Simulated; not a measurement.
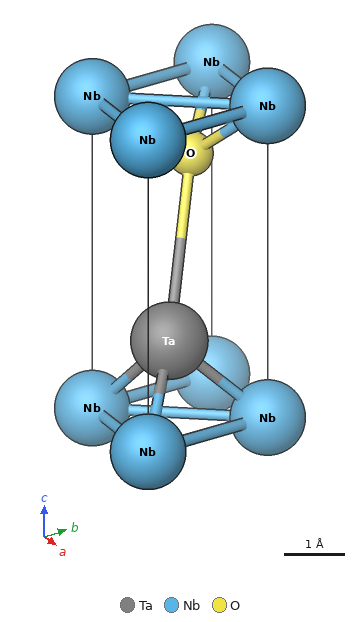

Fig. 1: The structure as given in the input (ball-and-stick view of the cell of the calculation, seen slightly off an axis).

## Run report: TaNbO, single-point calculation

- system: TaNbO (P3m1, 3 atoms in the cell)
- method: DFT PBE, scalar-relativistic, plane waves, PAW, spin-polarised

The structure was made by a generator, so it may or may not be a known phase. Figures and captions count atoms from 1; the log counts them from 0 in places.

**Input**
```yaml
crystal:
  lattice:
    - [3.00983718, 0.0, 0.0]
    - [-1.50491859, 2.60659545, 0.0]
    - [0.0, 0.0, 5.41894883]
  atoms:
    - { symbol: Ta, position: [0.66666667, 0.33333333, 0.25166795], spin: 1.0 }
    - { symbol: Nb, position: [0.0, 0.0, 0.97871542] }
    - { symbol: O, position: [0.33333333, 0.66666667, 0.76961768] }
basis:
  ecutwfc: 420
kpoints:
  mp_grid: { grid: [6, 6, 4] }
hamiltonian:
  xc: pbe
scf:
  occupations: { method: gaussian, width: 0.1 }
  lower_state_search: "off"
output:
  forces: true
  stress: true
  eigenvalues: true
  populations: true
magnetization:
  spin_polarized: true
```

Machine: 1 thread of Intel Xeon @ 2.70GHz, 189 GiB of memory available, shared host.

Launch command:
```bash
dft run input.yaml --threads 1 --pin off --max-ram 2560MiB --backend cpu --events-out ev --progress --plain --runs-dir out
```

**Output**
```
Engine: dft, x86_64-unknown-linux-gnu
Pseudopotentials: kind: paw
Pseudopotential: Ta, paw, valence charge 13, recommended cutoff 420 eV (normal), Ta.paw
Pseudopotential: Nb, paw, valence charge 13, recommended cutoff 420 eV (normal), Nb.paw
Pseudopotential: O, paw, valence charge 6, recommended cutoff 420 eV (normal), O.paw
Functional definition: PBE
  parameter kappa = 0.804
  parameter beta = 0.06672455060314922
  exchange = pbe_x(kappa = kappa, mu = beta*pi^2/3)
  correlation = pbe_c(beta = beta)
Crystal: 3 atoms, lattice volume = 42.514 Å³
Basis set: ecut = 420 eV, 823 PW (Γ), exchange–correlation on 48×48×80 points (8 copies of the dense FFT grid, shifted against one another)
Bands: 21, of which v1, the nominal top of the filled ones, is band 16 counted from 1 (15 counted from 0)
Symmetry: 6 space group operations
Space group: P3m1 (ITA 156), of the structure as read, at distance tolerance 3.5e-5 Å
Magnetic group: BNS 156.49 (UNI 1279), of the structure as read, at distance tolerance 3.5e-5 Å
k-points: 24 of 144 (time reversal used)
Non-local potential: Ta, projectors of the file, l = 0: 3, l = 1: 2, l = 2: 2, l = 3: 1
Non-local potential: Nb, projectors of the file, l = 0: 3, l = 1: 2, l = 2: 2, l = 3: 1
Non-local potential: O, projectors of the file, l = 0: 2, l = 1: 2, l = 2: 1
PAW form: soft (Blöchl's): semilocal exchange-correlation on the pseudo side does not see the compensation charge
PAW one-centre angular grid: Ta, 590 points (default); XC on 64 Gauss nodes
PAW one-centre angular grid: Nb, 590 points (default); XC on 64 Gauss nodes
PAW one-centre angular grid: O, 110 points (default); XC on 64 Gauss nodes
Initial density: superposition of atomic densities (chi_scale 0.1, normalization cell, long waves kept (reshape's long-wave potential 0.34 eV rms))
Starting moments: Σ|m| = 1 μB on 1 of 3 sites
Initial wavefunctions: pseudopotential atomic-orbital guess
Functional: x = pbe(κ = 0.804, μ = 0.2195149727645171), c = pbe(β = 0.06672455060314922)
SCF iter   1: F=—  HF=-15064.201350 eV  |F-HF|=—  |Δ(HF+E_count)|=         —  Δρ=1.99e-1 (↑1.80e-1 ↓1.99e-1)  dr2=1.73e2  dr2_m=2.66e-1  M=0.137 μB ∫|m|=0.229 μB  β_m=0.30  ethr=3.10e-3  ⟨swp⟩=6.7  Hψ=5493  notcnv=0
preconditioner: auto → Kerker (q_TF=auto, 2.602 Å⁻¹)  [metal: Δε(μ)=0.039 eV  Ē_g=7.763 eV  σ=0.100 eV  W_gap=0.21  n_scr=10 (ndim 8)  ℏωp=22.8 eV  f_vac=0.000  D(μ)=1.60/eV (n_scr^D=10)]
spin=Collinear: Kerker preconditioning applied to the charge; magnetization (m = ρ↑ − ρ↓) channel mixes plain (no charge-response kernel on spin).
SCF iter   2: F=—  HF=-15050.177747 eV  |F-HF|=—  |Δ(HF+E_count)|=    1.40e1  Δρ=5.35e-2 (↑4.37e-2 ↓5.35e-2)  dr2=1.27e1  dr2_m=1.36e-1  M=0.167 μB ∫|m|=0.201 μB  β_m=0.30  ethr=3.10e-3  ⟨swp⟩=4.5  Hψ=2798  notcnv=0  defer=42
SCF iter   3: F=—  HF=-15048.898930 eV  |F-HF|=—  |Δ(HF+E_count)|=    1.28e0  Δρ=3.79e-2 (↑3.21e-2 ↓3.79e-2)  dr2=7.67e0  dr2_m=7.44e-2  M=0.119 μB ∫|m|=0.155 μB  β_m=0.30  ethr=3.10e-3  ⟨swp⟩=3.3  Hψ=1950  notcnv=0  defer=18
SCF iter   4: F=—  HF=-15047.153270 eV  |F-HF|=—  |Δ(HF+E_count)|=    1.75e0  Δρ=2.12e-2 (↑2.12e-2 ↓1.77e-2)  dr2=1.47e0  dr2_m=4.02e-2  M=0.102 μB ∫|m|=0.135 μB  β_m=0.30  ethr=3.10e-3  ⟨swp⟩=4.4  Hψ=2723  notcnv=0  defer=18
SCF iter   5: F=—  HF=-15046.892579 eV  |F-HF|=—  |Δ(HF+E_count)|=   2.61e-1  Δρ=1.31e-2 (↑1.18e-2 ↓1.31e-2)  dr2=2.24e-1  dr2_m=2.01e-2  M=0.109 μB ∫|m|=0.127 μB  β_m=0.30  ethr=3.10e-3  ⟨swp⟩=2.7  Hψ=1787  notcnv=0  defer=24
SCF iter   6: F=—  HF=-15046.863625 eV  |F-HF|=—  |Δ(HF+E_count)|=   2.90e-2  Δρ=8.72e-3 (↑8.56e-3 ↓8.72e-3)  dr2=8.11e-2  dr2_m=1.17e-2  M=0.080 μB ∫|m|=0.099 μB  β_m=0.30  ethr=7.00e-4  ⟨swp⟩=2.1  Hψ=1654  notcnv=0  defer=25
Mixer restart at iter 6: flushing history
spin-set hold released at iteration 6 (site moments contracting): the magnetisation degrees of freedom join the quasi-Newton model from the next iteration; the mixer history was flushed
SCF iter   7: F=—  HF=-15046.864792 eV  |F-HF|=—  |Δ(HF+E_count)|=   1.17e-3  Δρ=6.73e-3 (↑6.66e-3 ↓6.73e-3)  dr2=5.14e-2  dr2_m=6.62e-3  M=0.066 μB ∫|m|=0.084 μB  β_m=0.65  ethr=2.54e-4  ⟨swp⟩=1.0  Hψ=992  notcnv=0  defer=25
SCF iter   8: F=—  HF=-15046.872249 eV  |F-HF|=—  |Δ(HF+E_count)|=   7.46e-3  Δρ=1.78e-3 (↑1.50e-3 ↓1.78e-3)  dr2=6.67e-3  dr2_m=7.70e-5  M=0.020 μB ∫|m|=0.026 μB  β_m=0.73  ethr=1.61e-4  ⟨swp⟩=2.3  Hψ=1600  notcnv=0  defer=25
SCF iter   9: F=—  HF=-15046.873392 eV  |F-HF|=—  |Δ(HF+E_count)|=   1.14e-3  Δρ=1.15e-3 (↑1.15e-3 ↓1.01e-3)  dr2=5.14e-3  dr2_m=2.67e-5  M=0.010 μB ∫|m|=0.013 μB  β_m=0.77  ethr=2.08e-5  ⟨swp⟩=2.0  Hψ=1306  notcnv=0  defer=25
SCF iter  10: F=—  HF=-15046.873454 eV  |F-HF|=—  |Δ(HF+E_count)|=   6.18e-5  Δρ=2.74e-4 (↑2.58e-4 ↓2.74e-4)  dr2=3.84e-4  dr2_m=1.85e-6  M=0.002 μB ∫|m|=0.002 μB  β_m=0.84  ethr=1.60e-5  ⟨swp⟩=2.2  Hψ=1253  notcnv=0  defer=25
SCF iter  11: F=—  HF=-15046.873432 eV  |F-HF|=—  |Δ(HF+E_count)|=   2.19e-5  Δρ=9.65e-5 (↑9.65e-5 ↓7.79e-5)  dr2=2.10e-5  dr2_m=4.57e-7  M=-0.001 μB ∫|m|=0.002 μB  β_m=0.91  ethr=1.20e-6  ⟨swp⟩=2.0  Hψ=1352  notcnv=0  defer=25
SCF iter  12: F=—  HF=-15046.873428 eV  |F-HF|=—  |Δ(HF+E_count)|=   3.84e-6  Δρ=3.66e-5 (↑2.39e-5 ↓3.66e-5)  dr2=2.55e-6  dr2_m=1.22e-7  M=-0.001 μB ∫|m|=0.001 μB  β_m=0.93  ethr=6.56e-8  ⟨swp⟩=2.5  Hψ=1417  notcnv=0  defer=25
iter 13 did not close the SCF: its close was put off for a magnetic moment that had not settled (scf_convergence_deferred on its scf_iter line)
SCF iter  13: F=-15046.873428 eV  HF=-15046.873428 eV  |F-HF|=3.92e-8  |Δ(HF+E_count)|=   1.71e-8  Δρ=9.45e-6 (↑9.19e-6 ↓9.45e-6)  dr2=4.05e-8  dr2_m=2.56e-8  M=-0.000 μB ∫|m|=0.000 μB  β_m=0.97  ethr=3.13e-10  ⟨swp⟩=8.4  Hψ=5793  notcnv=0
iter 14 did not close the SCF: its close was put off for a magnetic moment that had not settled (scf_convergence_deferred on its scf_iter line)
SCF iter  14: F=-15046.873428 eV  HF=-15046.873428 eV  |F-HF|=2.65e-9  |Δ(HF+E_count)|=   8.06e-8  Δρ=3.41e-6 (↑3.41e-6 ↓3.36e-6)  dr2=2.85e-9  dr2_m=4.08e-9  M=-0.000 μB ∫|m|=0.000 μB  β_m=0.98  ethr=1.26e-10  ⟨swp⟩=1.9  Hψ=3502  notcnv=0
iter 15 did not close the SCF: its close was put off for a magnetic moment that had not settled (scf_convergence_deferred on its scf_iter line)
SCF iter  15: F=-15046.873428 eV  HF=-15046.873428 eV  |F-HF|=2.51e-10  |Δ(HF+E_count)|=   7.23e-9  Δρ=7.80e-7 (↑7.80e-7 ↓6.21e-7)  dr2=1.48e-10  dr2_m=1.53e-10  M=-0.000 μB ∫|m|=0.000 μB  β_m=0.99  ethr=8.91e-12  ⟨swp⟩=1.5  Hψ=2967  notcnv=0
SCF iter  16: F=-15046.873428 eV  HF=-15046.873428 eV  |F-HF|=0.00e0  |Δ(HF+E_count)|=  4.04e-10  Δρ=1.51e-7 (↑1.19e-7 ↓1.51e-7)  dr2=1.57e-11  dr2_m=3.50e-12  M=-0.000 μB ∫|m|=0.000 μB  ethr=1.00e-12  ⟨swp⟩=1.0  Hψ=2949  notcnv=0
WARN: the starting moments were not kept: the SCF closed with an absolute magnetisation of 3.8e-6 μB, where they sum to 1 μB in size (1 site). That is at most 0.1 of that sum. Measured as dr2_m measures the in/out step, that magnetisation stands 3.4e-12 eV from none, at or under the dr2_threshold of 1.0e-7 eV: it is no larger than a step whose dr2_m would equal this threshold. The system may hold no moment; this SCF shows only that its start led to no more than that. To try another start: raise the starting moments (crystal.atoms[].spin, magnetization.per_species, magnetization.initial_magnetization, or on a non-collinear deck that types none of these the spinor_matrix: blocks that start its atoms; where the total moment is fixed, keep their sum and leave initial_magnetization as it is; typed ones take the place of any that the run laid by itself, positive ones on a crystal's lanthanoids without a Hubbard term where scf.initial_density.shell_occupations: [] is typed) or, if the notice of its spin-set hold's release reads "site moments contracting" or "site moments show no strong build", lengthen the hold (scf.mixing.spin_hold: { on: { confirm: 4 } }). Each may lead to a state that holds a moment. A second SCF, from the converged charge density, with the starting moments and any scf.initial_density.shell_occupations laid on it anew, would have followed, and was not run: the deck does not ask for one (magnetization.retry_lost_moments is false, the default). To let it run, set magnetization.retry_lost_moments: true and run the deck again, where that key's refused combinations let it; where memory then withholds it, that run's warning says so.
SCF 1 converged in 16 iterations: F = -15046.873428 eV  dr2 = 1.57e-11
  greatest PAW one-centre occupation: 1.000 electrons in one spin orbital (limit 2), on the Ta atom at site 0 (counted from 0), in its partial waves of l = 0
```

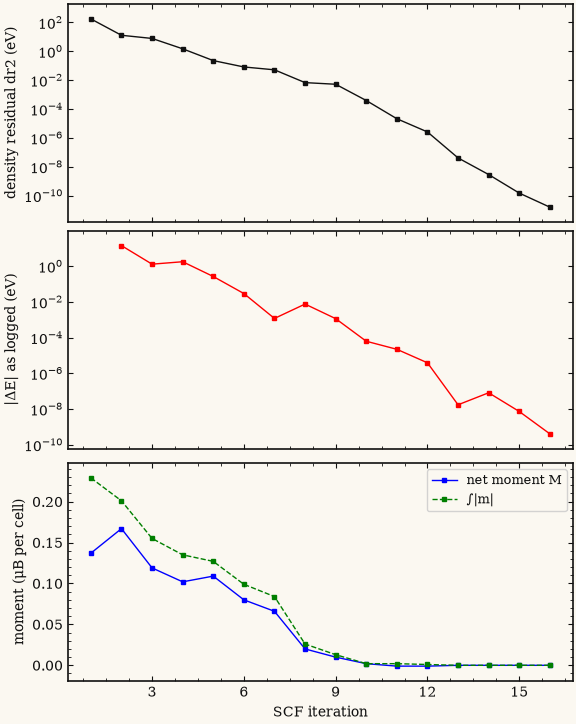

Fig. 2: Convergence of the self-consistent field: density residual dr2, size of the energy change and magnetic moment against the SCF iteration. The residual falls at every step. The net moment goes from 0.1 to 0.0 μB per cell, and ∫|m| falls to zero.

```
SCF converged after 16 iterations
Magnetization: -0.0000 μB (16.0000 up, 16.0000 down)
Absolute magnetization: 0.0000 μB (∫|ρ↑−ρ↓|, with the PAW one-centre terms)
Spin contamination: 0.0000 ħ² per cell (⟨S²⟩ above its minimum at these occupations)
Per-site moments (μB) at R_I (Å): [(-1.0558856274905267e-6, 0.9413219392781207), (-3.331806313473609e-7, 0.8557361414176133), (-9.646895874038108e-7, 0.8557361414176133)]
Free energy (F): -15046.873428 eV
Harris-Foulkes:  -15046.873428 eV  (|F-HF|=0.00e0)
Internal energy: -15046.864069 eV  (E = F + TS)
E sigma→0 (E₀):  -15046.868749 eV
Entropy (-TS):   -0.009359 eV (-3.120 meV/atom)
Fermi energy:    16.758310 eV
--- Per-component energies (eV) ---
  E_band       = -181.123441
  E_kinetic    = 961.485568
  E_local      = -2258.096847  (includes V_loc(G=0)·N_el)
  E_nonlocal   = 190.280096
  E_hartree    = 852.388053
  E_xc         = -473.837465
  E_vxc        = -519.334430  (∫ρ·V_xc dr)
  E_paw        = -11631.588536  (= ΣΔE_a)
  E_vpaw       = -260.236462  (= ΣTr[D̂ρ^β])
  E_aug_tail   = 0.002573  (compensation charges beyond the density's cutoff)
  E_ewald      = -2687.497512
  E_smearing   = -0.009359  (= −TS)
  E_closure    = -0.000000  (closes the sum)
  Σ components = -15046.873428   (vs F -15046.873428, Δ=0.00e0)
--- Forces (eV/Å), atoms counted from 1 ---
  atom   1  Ta    -0.00000000     0.00000000    12.58181016
  atom   2  Nb     0.00000000    -0.00000000   -11.51994447
  atom   3  O      0.00000000     0.00000000    -1.06187288
  max |Σ_I F_I| component: 7.19e-6 eV/Å
--- Stress (GPa, compression-positive) ---
       53.521785       0.000000       0.000000
        0.000000      53.521785       0.000000
        0.000000       0.000000      76.868791
  P = ⅓ Tr σ = 61.3041 GPa (613.041 kbar)
--- Band table (eV; the first three rows and the last of 48) ---
  k-point 0 ↑: bands = ["-50.3371", "-37.8470", "-17.5473", "-16.9009", "-16.9009", "-13.9028", "-13.5198", "-13.5198", "-2.1770", "10.3268", "11.4125", "11.6063", "11.6063", "14.3034", "14.6781", "14.6781", "16.7562", "16.7562", "20.1520", "21.3672", "21.3672"]
  k-point 1 ↑: bands = ["-50.3371", "-37.8470", "-17.5430", "-16.9008", "-16.9008", "-13.9109", "-13.5199", "-13.5199", "-2.1577", "10.0762", "11.3336", "11.5852", "11.5852", "14.6627", "14.6627", "15.1494", "16.8420", "16.8420", "19.6446", "21.4414", "21.4414"]
  k-point 2 ↑: bands = ["-50.3371", "-37.8471", "-17.5386", "-16.9008", "-16.9008", "-13.9191", "-13.5199", "-13.5199", "-2.1383", "9.8520", "11.2918", "11.5644", "11.5644", "14.6473", "14.6473", "16.3069", "16.9300", "16.9300", "18.5442", "21.5165", "21.5165"]
  k-point 23 ↓: bands = ["-50.2504", "-37.7299", "-17.7648", "-17.7409", "-17.7243", "-14.0315", "-13.6077", "-13.5020", "-1.8457", "10.7235", "11.7220", "12.0965", "13.7449", "15.0228", "15.0415", "16.5153", "18.0348", "19.0182", "20.6703", "21.2822", "21.5206"]
--- Löwdin populations: 3 sites ---
  site symbol       q [e]    m [muB]
     0     Ta     12.7510    -0.0000
     1     Nb     12.5792    -0.0000
     2      O      6.5209    -0.0000
  spilling = 0.004654 (of n_electrons = 32.000000)
```

**File populations.tsv**
```
# site	symbol	l	j	q_up	q_dn
# orbitals = lowdin
# n_electrons = 32.000000
# spilling = 0.004654
0	Ta	0_5S	-	0.950717	0.950717
0	Ta	0_6S	-	0.404163	0.404163
0	Ta	1_5P	-	2.961840	2.961840
0	Ta	2_5D	-	2.058773	2.058774
1	Nb	0_4S	-	0.928921	0.928921
1	Nb	0_5S	-	0.244933	0.244933
1	Nb	1_4P	-	2.963087	2.963087
1	Nb	2_4D	-	2.152656	2.152657
2	O	0_2S	-	0.885654	0.885654
2	O	1_2P	-	2.374794	2.374795
```

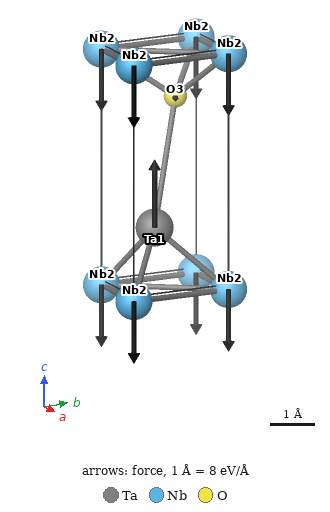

Fig. 3: Forces on the atoms as black arrows (ball-and-stick view of the cell of the calculation, seen slightly off an axis; atoms are numbered from 1 in the order of the input). The largest act on Ta1 (12.58 eV/Å); Nb2 (11.52 eV/Å). The geometry is not a stationary point of this energy.

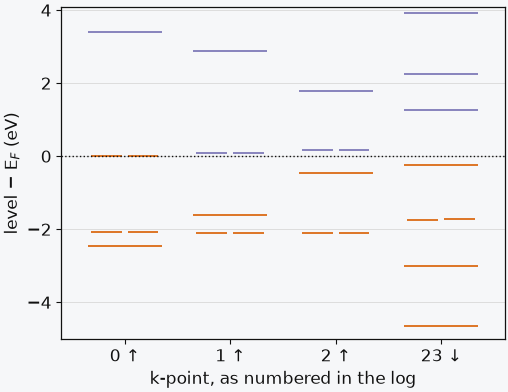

Fig. 4: Kohn–Sham levels near the Fermi level (dotted) at the few k-points that the log prints; levels within 0.02 eV of each other stand side by side. The system is metallic on the full mesh.

**Key numbers**

| quantity | value |
| --- | --- |
| outcome | converged |
| space group (tolerance 0.01 Å) | P3m1 (156) |
| electrons treated | 32 |
| free energy | −15046.8734 eV |
| Fermi energy | 16.758 eV |
| gap on the k-point mesh | none (metallic) |
| net moment of the cell | 0.00 μB |
| integrated absolute moment | 0.00 μB |
| pressure | 61.30 GPa |
| largest force (length of the vector) | 12.582 eV/Å |
| wall time | 7.1 s |
| peak memory | 0.37 GiB |

**Remarks**

Warnings of the run: some starting moments were not kept. Spin–orbit coupling is left out, which matters for Ta. The cell is under a pressure of 61 GPa at this level, so it is not at its equilibrium volume.
